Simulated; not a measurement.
# SrAl2S4 (Cccm): Te_S, q = −1

How does the lattice of SrAl2S4 (Cccm) respond to Te_S at charge −1, and which states lie at the filling edge? The model is a cell of 56 host atoms with 1 S taken out and 1 Te put in.

Program: an electronic-structure code. Level of theory: plane-wave PAW DFT, PBEsol; relaxation and single points of a defect supercell at fixed charge in a uniform background. Results are calculated unless marked as measured.

### 1. The structure

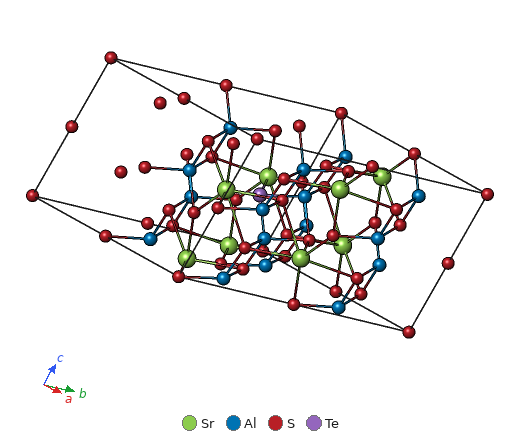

Start, viewed slightly off an axis; strontium green, aluminium blue, sulfur red, tellurium purple. Bonds to atoms that aren't drawn are left out. Some periodic images of atoms are drawn too.

The cell holds 56 atoms: 8 Sr, 16 Al, 31 S and 1 Te. Cell: a = 14.695 Å, b = 11.978 Å, c = 11.937 Å, α = 75.8°, β = 52.2°, γ = 52.0°. It derives from SrAl2S4 (space group Cccm). Nearest the centre at fractional (0.417, 0.417, 0.833): Te54 at 0.00 Å, Al12 at 2.27 Å, Al14 at 2.27 Å, Sr6 at 3.11 Å, Sr8 at 3.11 Å, S48 at 3.44 Å, S49 at 3.45 Å, S52 at 3.45 Å. The cell carries charge −1.

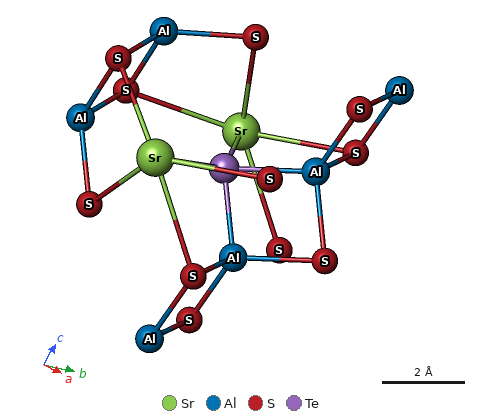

The atoms within 5 Å of the centre.

The host's dielectric constants go in as inputs: (5.15, 4.65, 4.64) for the electrons alone, (9.32, 8.46, 7.92) with the ions, from a response run on this crystal (DFPT, PBEsol) at that run's own cell.

The cell's shortest repeat is 11.8 Å.

The run is spin-polarised, with the moment locked to 1 μB.

### 2. Geometry, PBEsol

Each atom starts 0.05 Å or so off its site in a random direction: a symmetric start keeps its symmetry, and would miss off-centre moves and Jahn–Teller distortions. Forces are taken at one point at (¼, ¼, ¼). The cell holds 1 electron more than the neutral one, with a uniform background that keeps it neutral on the whole. The electron count is odd, so at least one spin is unpaired; this run locks the moment at 1 μB.

File qm1_M1.relax/input.yaml:

```yaml
crystal:
  lattice:
    - [0.0, 10.36681709, 10.41477452]
    - [5.91708563, 0.0, 10.41477452]
    - [5.91708563, 10.36681709, 0.0]
  atoms:
    - { symbol: Sr, position: [0.375, 0.875, 0.125] }
    - { symbol: Sr, position: [0.375, 0.875, 0.625] }
    - { symbol: Sr, position: [0.875, 0.375, 0.125] }
    - { symbol: Sr, position: [0.875, 0.375, 0.625] }
    - { symbol: Sr, position: [0.125, 0.625, 0.375] }
    - { symbol: Sr, position: [0.125, 0.625, 0.875] }
    - { symbol: Sr, position: [0.625, 0.125, 0.375] }
    - { symbol: Sr, position: [0.625, 0.125, 0.875] }
    - { symbol: Al, position: [0.11860939, 0.88139061, 0.11981368] }
    - { symbol: Al, position: [0.11860939, 0.88139061, 0.61981368] }
    - { symbol: Al, position: [0.61860939, 0.38139061, 0.11981368] }
    - { symbol: Al, position: [0.61860939, 0.38139061, 0.61981368] }
    - { symbol: Al, position: [0.38139061, 0.61860939, 0.38018632] }
    - { symbol: Al, position: [0.38139061, 0.61860939, 0.88018632] }
    - { symbol: Al, position: [0.88139061, 0.11860939, 0.38018632] }
    - { symbol: Al, position: [0.88139061, 0.11860939, 0.88018632] }
    - { symbol: Al, position: [0.36981368, 0.13018632, 0.36860939] }
    - { symbol: Al, position: [0.36981368, 0.13018632, 0.86860939] }
    - { symbol: Al, position: [0.86981368, 0.63018632, 0.36860939] }
    - { symbol: Al, position: [0.86981368, 0.63018632, 0.86860939] }
    - { symbol: Al, position: [0.13018632, 0.36981368, 0.13139061] }
    - { symbol: Al, position: [0.13018632, 0.36981368, 0.63139061] }
    - { symbol: Al, position: [0.63018632, 0.86981368, 0.13139061] }
    - { symbol: Al, position: [0.63018632, 0.86981368, 0.63139061] }
    - { symbol: S, position: [0.32363615, 0.67636385, 0.09106717] }
    - { symbol: S, position: [0.32363615, 0.67636385, 0.59106717] }
    - { symbol: S, position: [0.82363615, 0.17636385, 0.09106717] }
    - { symbol: S, position: [0.82363615, 0.17636385, 0.59106717] }
    - { symbol: S, position: [0.17636385, 0.82363615, 0.40893283] }
    - { symbol: S, position: [0.17636385, 0.82363615, 0.90893283] }
    - { symbol: S, position: [0.67636385, 0.32363615, 0.40893283] }
    - { symbol: S, position: [0.67636385, 0.32363615, 0.90893283] }
    - { symbol: S, position: [0.34106717, 0.15893283, 0.07363615] }
    - { symbol: S, position: [0.34106717, 0.15893283, 0.57363615] }
    - { symbol: S, position: [0.84106717, 0.65893283, 0.07363615] }
    - { symbol: S, position: [0.84106717, 0.65893283, 0.57363615] }
    - { symbol: S, position: [0.15893283, 0.34106717, 0.42636385] }
    - { symbol: S, position: [0.15893283, 0.34106717, 0.92636385] }
    - { symbol: S, position: [0.65893283, 0.84106717, 0.42636385] }
    - { symbol: S, position: [0.65893283, 0.84106717, 0.92636385] }
    - { symbol: S, position: [0.41743096, 0.91743096, 0.33256904] }
    - { symbol: S, position: [0.41743096, 0.91743096, 0.83256904] }
    - { symbol: S, position: [0.91743096, 0.41743096, 0.33256904] }
    - { symbol: S, position: [0.91743096, 0.41743096, 0.83256904] }
    - { symbol: S, position: [0.08256904, 0.08256904, 0.16743096] }
    - { symbol: S, position: [0.08256904, 0.08256904, 0.66743096] }
    - { symbol: S, position: [0.58256904, 0.58256904, 0.16743096] }
    - { symbol: S, position: [0.58256904, 0.58256904, 0.66743096] }
    - { symbol: S, position: [0.08256904, 0.58256904, 0.16743096] }
    - { symbol: S, position: [0.08256904, 0.58256904, 0.66743096] }
    - { symbol: S, position: [0.58256904, 0.08256904, 0.16743096] }
    - { symbol: S, position: [0.58256904, 0.08256904, 0.66743096] }
    - { symbol: S, position: [0.41743096, 0.41743096, 0.33256904] }
    - { symbol: Te, position: [0.41743096, 0.41743096, 0.83256904] }
    - { symbol: S, position: [0.91743096, 0.91743096, 0.33256904] }
    - { symbol: S, position: [0.91743096, 0.91743096, 0.83256904] }
  host:
    repeats: [1, 1, 1]
    atoms:
      - { symbol: Sr, position: [0.375, 0.875, 0.125] }
      - { symbol: Sr, position: [0.375, 0.875, 0.625] }
      # ... 54 more atoms of the perfect host
total_charge: -1
basis:
  ecutwfc: 420
  xc_grid: 2
hamiltonian:
  xc: pbesol
kpoints:
  mp_grid: { grid: [1, 1, 1], shift: [0.25, 0.25, 0.25] }
magnetization:
  spin_polarized: true
  initial_magnetization: 1
  spin_locking: { lock_magnetization: hard }
scf:
  occupations: { method: fixed }
  max_iter: 60
output:
  forces: true
  charged_corrections:
    epsilon: [5.15, 4.65, 4.64]
    static_epsilon: [9.32, 8.46, 7.92]
    defect_position: [0.417431, 0.417431, 0.832569]
relax:
  f_tol: 0.02
  max_steps: 80
  random_displacement: { amplitude: 0.05, seed: 7834 }
checkpoint:
  write: "../qm1_M1.relax.run"
  compress: false
  write_wavefunctions: true
  write_every: 100000
```

Started as:

```bash
$ dft run input.yaml --threads 4 --pin off --max-ram 7536MiB --backend cpu --events-out ev --progress --plain --runs-dir out
```

Numbers of over 12 decimals in the logs are rounded to 6 here.

The program printed:

```text
[... repeated set-up lines and file paths are left out, and long positions are rounded to six places ...]
Engine: dft, aarch64-unknown-linux-gnu
Pseudopotentials: kind: paw
Pseudopotential: Sr, paw, valence charge 10, recommended cutoff 420 eV (normal), Sr.paw
Pseudopotential: Al, paw, valence charge 3, recommended cutoff 420 eV (normal), Al.paw
Pseudopotential: S, paw, valence charge 6, recommended cutoff 420 eV (normal), S.paw
Pseudopotential: Te, paw, valence charge 16, recommended cutoff 420 eV (normal), Te.paw
Functional definition: PBEsol
  exchange = pbesol_x
  correlation = pbesol_c
Crystal: 56 atoms, lattice volume = 1277.713 Å³
Basis set: ecut = 420 eV, 24919 PW (Γ), exchange–correlation on 200×162×160 points (8 copies of the dense FFT grid, shifted against one another)
Bands: 222, of which v1, the nominal top of the filled ones, is band 166 counted from 1 (165 counted from 0)
Symmetry: 1 space group operations
k-points: 1
Non-local potential: Sr, projectors of the file, l = 0: 3, l = 1: 2, l = 2: 2
Non-local potential: Al, projectors of the file, l = 0: 2, l = 1: 2, l = 2: 1
Non-local potential: S, projectors of the file, l = 0: 2, l = 1: 2, l = 2: 2
Non-local potential: Te, projectors of the file, l = 0: 2, l = 1: 2, l = 2: 2, l = 3: 2
PAW form: soft (Blöchl's): semilocal exchange-correlation on the pseudo side does not see the compensation charge
PAW frozen core: Sr, regenerated for the run's functional, and the local potential with it (the file was generated under x = pbe(κ = 0.804, μ = 0.219515), c = pbe(β = 0.066725))
PAW frozen core: Al, regenerated for the run's functional, and the local potential with it (the file was generated under x = pbe(κ = 0.804, μ = 0.219515), c = pbe(β = 0.066725))
PAW frozen core: S, regenerated for the run's functional, and the local potential with it (the file was generated under x = pbe(κ = 0.804, μ = 0.219515), c = pbe(β = 0.066725))
PAW frozen core: Te, regenerated for the run's functional, and the local potential with it (the file was generated under x = pbe(κ = 0.804, μ = 0.219515), c = pbe(β = 0.066725))
PAW one-centre angular grid: Sr, 110 points (default); XC on 64 Gauss nodes
PAW one-centre angular grid: Al, 110 points (default); XC on 64 Gauss nodes
PAW one-centre angular grid: S, 110 points (default); XC on 64 Gauss nodes
PAW one-centre angular grid: Te, 590 points (default); XC on 64 Gauss nodes
Initial density: superposition of atomic densities (chi_scale 0.1, normalization cell, long waves kept (reshape's long-wave potential 0.12 eV rms))
Starting moments: Σ|m| = 1 μB on 56 of 56 sites
Initial wavefunctions: pseudopotential atomic-orbital guess
Functional: x = pbesol(κ = 0.804, μ = 0.123457), c = pbesol(β = 0.046)
SCF iter   1: F=—  HF=-70745.505196 eV  |F-HF|=—  |Δ(HF+E_count)|=         —  Δρ=1.82e-2 (↑1.81e-2 ↓1.82e-2)  dr2=2.98e1  dr2_m=1.30e-2  M=1.000 μB ∫|m|=1.002 μB  β_m=0.30  ethr=3.10e-3  ⟨swp⟩=8.0  Hψ=1620  notcnv=0  defer=108
preconditioner: auto → Resta (q_TF=auto, 2.178 Å⁻¹)  ε∞=4.0  [insulator: Δε(μ)=0.323 eV  Ē_g=9.652 eV  n_scr=196 (ndim 8)  ℏωp=16.7 eV  f_vac=0.000  ε∞_Penn≈4.0]
spin=Collinear: Resta preconditioning applied to the charge; magnetization (m = ρ↑ − ρ↓) channel mixes plain (no charge-response kernel on spin).
SCF iter   2: F=—  HF=-70739.990132 eV  |F-HF|=—  |Δ(HF+E_count)|=    5.52e0  Δρ=1.30e-2 (↑1.29e-2 ↓1.30e-2)  dr2=1.50e1  dr2_m=3.92e-3  M=1.000 μB ∫|m|=1.007 μB  β_m=0.65  ethr=3.10e-3  ⟨swp⟩=5.0  Hψ=804  notcnv=0  defer=109
SCF iter   3: F=—  HF=-70734.434094 eV  |F-HF|=—  |Δ(HF+E_count)|=    5.56e0  Δρ=2.19e-3 (↑2.17e-3 ↓2.19e-3)  dr2=3.44e-1  dr2_m=7.20e-4  M=1.000 μB ∫|m|=1.078 μB  β_m=0.75  ethr=3.10e-3  ⟨swp⟩=5.0  Hψ=718  notcnv=0  defer=102
SCF iter   4: F=—  HF=-70734.436429 eV  |F-HF|=—  |Δ(HF+E_count)|=   2.34e-3  Δρ=7.40e-4 (↑7.38e-4 ↓7.40e-4)  dr2=4.51e-2  dr2_m=4.09e-5  M=1.000 μB ∫|m|=1.104 μB  β_m=0.84  ethr=1.04e-4  ⟨swp⟩=5.0  Hψ=630  notcnv=0  defer=109
SCF iter   5: F=—  HF=-70734.446455 eV  |F-HF|=—  |Δ(HF+E_count)|=   1.00e-2  Δρ=2.23e-4 (↑2.23e-4 ↓2.12e-4)  dr2=6.24e-3  dr2_m=7.09e-6  M=1.000 μB ∫|m|=1.111 μB  β_m=0.89  ethr=1.36e-5  ⟨swp⟩=5.0  Hψ=769  notcnv=0  defer=109
SCF iter   6: F=—  HF=-70734.450620 eV  |F-HF|=—  |Δ(HF+E_count)|=   4.17e-3  Δρ=9.25e-5 (↑9.25e-5 ↓8.50e-5)  dr2=1.18e-3  dr2_m=7.84e-7  M=1.000 μB ∫|m|=1.114 μB  β_m=0.95  ethr=1.89e-6  ⟨swp⟩=3.0  Hψ=783  notcnv=0  defer=109
SCF iter   7: F=—  HF=-70734.451723 eV  |F-HF|=—  |Δ(HF+E_count)|=   1.10e-3  Δρ=3.91e-5 (↑3.91e-5 ↓3.16e-5)  dr2=1.93e-4  dr2_m=9.11e-7  M=1.000 μB ∫|m|=1.115 μB  β_m=0.97  ethr=3.57e-7  ⟨swp⟩=3.0  Hψ=682  notcnv=0  defer=109
SCF iter   8: F=—  HF=-70734.451885 eV  |F-HF|=—  |Δ(HF+E_count)|=   1.62e-4  Δρ=1.57e-5 (↑1.57e-5 ↓1.17e-5)  dr2=3.03e-5  dr2_m=1.77e-7  M=1.000 μB ∫|m|=1.115 μB  β_m=0.99  ethr=5.82e-8  ⟨swp⟩=3.0  Hψ=540  notcnv=0  defer=109
SCF iter   9: F=-70734.451909 eV  HF=-70734.451909 eV  |F-HF|=1.60e-7  |Δ(HF+E_count)|=   2.39e-5  Δρ=5.93e-6 (↑5.93e-6 ↓4.63e-6)  dr2=4.18e-6  dr2_m=2.14e-8  M=1.000 μB ∫|m|=1.115 μB  ethr=3.02e-9  ⟨swp⟩=6.0  Hψ=1421  notcnv=0
SCF 1 converged in 9 iterations: F = -70734.451909 eV  dr2 = 4.18e-6
  greatest PAW one-centre occupation: 0.999 electrons in one spin orbital (limit 2), on the Te atom at site 53 (counted from 0), in its partial waves of l = 2
relax step   1: F+E_penalty+E_count = -70734.45190942 eV  Δ(F+E_penalty+E_count) = +0.000e0 eV  max|allowed force component| = 6.629e0 eV/Å  Δτ_max = 0.0000 Å  (9 SCF iters, dr2 threshold 1.00e-5 eV, accepted)
[... the SCF cycles and remarks between the steps are left out from here to the last step ...]
relax step   2: F+E_penalty+E_count = -70736.03699348 eV  Δ(F+E_penalty+E_count) = -1.585e0 eV  max|allowed force component| = 9.039e-1 eV/Å  Δτ_max = 0.1949 Å  (5 SCF iters, dr2 threshold 1.00e-4 eV, accepted)
relax step   3: F+E_penalty+E_count = -70736.15271330 eV  Δ(F+E_penalty+E_count) = -1.157e-1 eV  max|allowed force component| = 2.731e-1 eV/Å  Δτ_max = 0.1634 Å  (6 SCF iters, dr2 threshold 5.11e-5 eV, accepted)
relax step   4: F+E_penalty+E_count = -70736.30371935 eV  Δ(F+E_penalty+E_count) = -1.510e-1 eV  max|allowed force component| = 4.460e-2 eV/Å  Δτ_max = 0.0995 Å  (7 SCF iters, dr2 threshold 4.66e-6 eV, accepted)
relax step   5: F+E_penalty+E_count = -70736.30671389 eV  Δ(F+E_penalty+E_count) = -2.995e-3 eV  max|allowed force component| = 4.285e-2 eV/Å  Δτ_max = 0.0269 Å  (7 SCF iters, accepted)
SCF iter   1: F=—  HF=-70736.306224 eV  |F-HF|=—  |Δ(HF+E_count)|=         —  Δρ=1.24e-4 (↑1.23e-4 ↓1.24e-4)  dr2=8.44e-4  dr2_m=1.48e-6  M=1.000 μB ∫|m|=1.113 μB  β_m=0.30  ethr=2.94e-6  ⟨swp⟩=6.0  Hψ=834  notcnv=0  defer=109
SCF iter   2: F=—  HF=-70736.306168 eV  |F-HF|=—  |Δ(HF+E_count)|=   5.56e-5  Δρ=8.94e-5 (↑8.92e-5 ↓8.94e-5)  dr2=4.29e-4  dr2_m=7.60e-7  M=1.000 μB ∫|m|=1.113 μB  β_m=0.65  ethr=2.55e-7  ⟨swp⟩=2.0  Hψ=465  notcnv=0  defer=109
SCF iter   3: F=—  HF=-70736.306060 eV  |F-HF|=—  |Δ(HF+E_count)|=   1.08e-4  Δρ=1.30e-5 (↑1.30e-5 ↓1.28e-5)  dr2=7.20e-6  dr2_m=1.38e-8  M=1.000 μB ∫|m|=1.113 μB  β_m=0.70  ethr=1.29e-7  ⟨swp⟩=2.0  Hψ=647  notcnv=0  defer=107
SCF iter   4: F=—  HF=-70736.307112 eV  |F-HF|=—  |Δ(HF+E_count)|=   1.05e-3  Δρ=4.12e-6 (↑4.12e-6 ↓4.03e-6)  dr2=1.03e-6  dr2_m=2.51e-9  M=1.000 μB ∫|m|=1.113 μB  β_m=0.81  ethr=2.17e-9  ⟨swp⟩=2.0  Hψ=653  notcnv=0  defer=102
SCF iter   5: F=—  HF=-70736.307113 eV  |F-HF|=—  |Δ(HF+E_count)|=   3.15e-7  Δρ=1.21e-6 (↑1.21e-6 ↓1.08e-6)  dr2=1.50e-7  dr2_m=4.15e-10  M=1.000 μB ∫|m|=1.113 μB  β_m=0.90  ethr=3.12e-10  ⟨swp⟩=2.5  Hψ=612  notcnv=0  defer=102
iter 6 did not close the SCF: its close was put off for a magnetic moment that had not settled (scf_convergence_deferred on its scf_iter line)
SCF iter   6: F=-70736.307113 eV  HF=-70736.307113 eV  |F-HF|=4.54e-9  |Δ(HF+E_count)|=   8.24e-8  Δρ=6.51e-7 (↑6.51e-7 ↓4.51e-7)  dr2=5.79e-8  dr2_m=3.49e-10  M=1.000 μB ∫|m|=1.113 μB  β_m=0.95  ethr=3.02e-11  ⟨swp⟩=5.0  Hψ=1403  notcnv=0
SCF iter   7: F=-70736.307113 eV  HF=-70736.307113 eV  |F-HF|=2.74e-9  |Δ(HF+E_count)|=   2.90e-8  Δρ=3.46e-7 (↑3.46e-7 ↓2.00e-7)  dr2=1.42e-8  dr2_m=1.38e-10  M=1.000 μB ∫|m|=1.113 μB  ethr=1.75e-11  ⟨swp⟩=2.0  Hψ=1239  notcnv=0
SCF 6 converged in 7 iterations: F = -70736.307113 eV  dr2 = 1.42e-8
relax step   6: F+E_penalty+E_count = -70736.30711262 eV  Δ(F+E_penalty+E_count) = -3.987e-4 eV  max|allowed force component| = 1.496e-2 eV/Å  Δτ_max = 0.0121 Å  (7 SCF iters, accepted)
NSCF: frozen V_eff on 1 k-points
the band table was solved once a step of the walk had ended and its energy, with any forces and stress, was formed, with the checks that follow a solve (2457 applications of the Hamiltonian). They found nothing against the state; [...]
SCF converged after 7 iterations
Stability checked in part: among states of this total moment the steps that led to this state did not find it unstable. No probe was made; neither looks for a lower state of another moment (fixed_total_moment; see scf.lower_state_search)
Magnetization: 1.0000 μB (166.0000 up, 165.0000 down)
Absolute magnetization: 1.1148 μB (∫|ρ↑−ρ↓|, with the PAW one-centre terms)
Spin contamination: 0.0008 ħ² per cell (⟨S²⟩ above its minimum at these occupations)
Per-site moments (μB) at R_I (Å): [(0.014982, 1.248409), (0.017708, 1.261919), (0.014738, 1.250981), [... 53 left out ...]
Free energy (F): -70736.307113 eV
Harris-Foulkes:  -70736.307113 eV  (|F-HF|=2.74e-9)
Internal energy: -70736.307113 eV  (E = F + TS)
E sigma→0 (E₀):  -70736.307113 eV
Fermi energy:    8.395608 (↑ 8.395608, ↓ 4.813523) eV
--- Per-component energies (eV) ---
  E_band       = -1219.780757
  E_kinetic    = 5876.574687
  E_local      = -11886.200783  (includes V_loc(G=0)·N_el)
  E_nonlocal   = 2368.156887
  E_hartree    = 3982.412453
  E_xc         = -5139.837040
  E_vxc        = -4614.444257  (∫ρ·V_xc dr)
  E_paw        = -51129.119238  (= ΣΔE_a)
  E_vpaw       = -928.692044  (= ΣTr[D̂ρ^β])
  E_aug_tail   = -0.000194  (compensation charges beyond the density's cutoff)
  E_ewald      = -14811.970132
  E_core_change = 3.676247  (= ΣΔE_core)
  E_smearing   = -0.000000  (= −TS)
  E_closure    = -0.000000  (closes the sum)
  E_deformation_potential = -12.464990  (in the stress; not in F)
  Σ components = -70736.307113   (vs F -70736.307113, Δ=0.00e0)
--- Forces (eV/Å), atoms counted from 1 ---
  atom   1  Sr    -0.00402084     0.00179786     0.00016806
  atom   2  Sr     0.00007217    -0.00138610    -0.00175873
  [... 3 atoms left out ...]
  atom   6  Sr    -0.00369030    -0.00049629     0.00168469
  [... 1 atom left out ...]
  atom   8  Sr     0.00163266     0.00166652    -0.00013077
  [... 3 atoms left out ...]
  atom  12  Al     0.00590349    -0.00329183    -0.00231913
  [... 1 atom left out ...]
  atom  14  Al    -0.00577661    -0.00413990    -0.00442162
  [... 13 atoms left out ...]
  atom  28  S     -0.00312406     0.00129379     0.00037517
  [... 1 atom left out ...]
  atom  30  S      0.00240207    -0.00069901     0.00339293
  [... 17 atoms left out ...]
  atom  48  S     -0.01092576     0.00146421     0.00208221
  atom  49  S     -0.00131347    -0.00125892    -0.00478609
  [... 2 atoms left out ...]
  atom  52  S     -0.00682825     0.00028003    -0.00014134
  [... 1 atom left out ...]
  atom  54  Te     0.01099705     0.00468914    -0.00088002
  [... 2 atoms left out ...]
  max |Σ_I F_I| component: 8.11e-6 eV/Å
--- Charged-cell corrections in eV (Makov–Payne, q = -1.000 e, ε = [9.320, 8.460, 7.920]) ---
  F (periodic)     = -70736.307113  (uncorrected; the corrections below are reported, never added to it)
  E_corr1          = +0.223219  (monopole, q²α_M/2ε̄L, of the cell on which ε is isotropic)
  F Makov-Payne    = -70736.083894  (F + E_corr1; no measured alignment; for a localised charge, not one spread in a band: unchecked)
  no potential alignment in this run, which stands beside a crystal: run the host's input off dft write-host-input, and read the two finished runs by dft place-levels (neither reads a slab, a wire or a sheet, whose cell leaves a vacuum)
--- Band table (eV) ---
  k-point 0 ↑: bands = ["-29.9408", "-29.9271", "-29.8539", "-29.8530", [... 214 left out ...] "10.8440", "10.9028", "10.9505", "10.9872"]
  k-point 0 ↓: bands = ["-29.9411", "-29.9274", "-29.8543", "-29.8534", [... 214 left out ...] "10.8842", "10.9340", "10.9880", "11.0215"]
--- Relaxed structure (6 steps of the walk, 6 accepted, 0 SCFs on fresh bases) ---
  F+E_penalty+E_count = -70736.30711262 eV   max|allowed force component| = 1.496e-2 eV/Å
  atoms:
    - { symbol: Sr, position: [0.371157, 0.877897, 0.128216] }
    - { symbol: Sr, position: [0.373542, 0.877418, 0.624473] }
    [... 3 atoms left out ...]
    - { symbol: Sr, position: [0.108473, 0.638195, 0.882888] }
    [... 1 atom left out ...]
    - { symbol: Sr, position: [0.640775, 0.106856, 0.868235] }
    [... 3 atoms left out ...]
    - { symbol: Al, position: [0.632757, 0.379276, 0.609072] }
    [... 1 atom left out ...]
    - { symbol: Al, position: [0.380162, 0.633004, 0.878047] }
    [... 13 atoms left out ...]
    - { symbol: S, position: [0.833363, 0.172309, 0.584707] }
    [... 1 atom left out ...]
    - { symbol: S, position: [0.172319, 0.832004, 0.909376] }
    [... 17 atoms left out ...]
    - { symbol: S, position: [0.586191, 0.585650, 0.662984] }
    - { symbol: S, position: [0.076729, 0.584713, 0.170583] }
    [... 2 atoms left out ...]
    - { symbol: S, position: [0.585530, 0.076417, 0.667007] }
    [... 1 atom left out ...]
    - { symbol: Te, position: [0.407844, 0.407656, 0.843521] }
    [... 2 atoms left out ...]
```

Run time: 2.6 min. Hardware: 4 threads of Arm Neoverse V1, shared host; peak memory 3.2 GiB.

(Part 1 of 2 ends here.)

[Logs are printed without paths, hosts, clocks, repeated set-up lines and the standing remarks that a program may print on its own settings, such as how far it seeks lower states.]

[Hosts, paths, dates, database ids (printed as entryN), source tags and the programs' standing remarks are cut or masked in the printed files.]

[A defect's name tells the site on which it was built; relaxed atoms can leave that site.]

[For some hosts the program warned that the k-mesh of the response run may be too coarse for force constants and the static dielectric constant; such warnings are not shown here.]
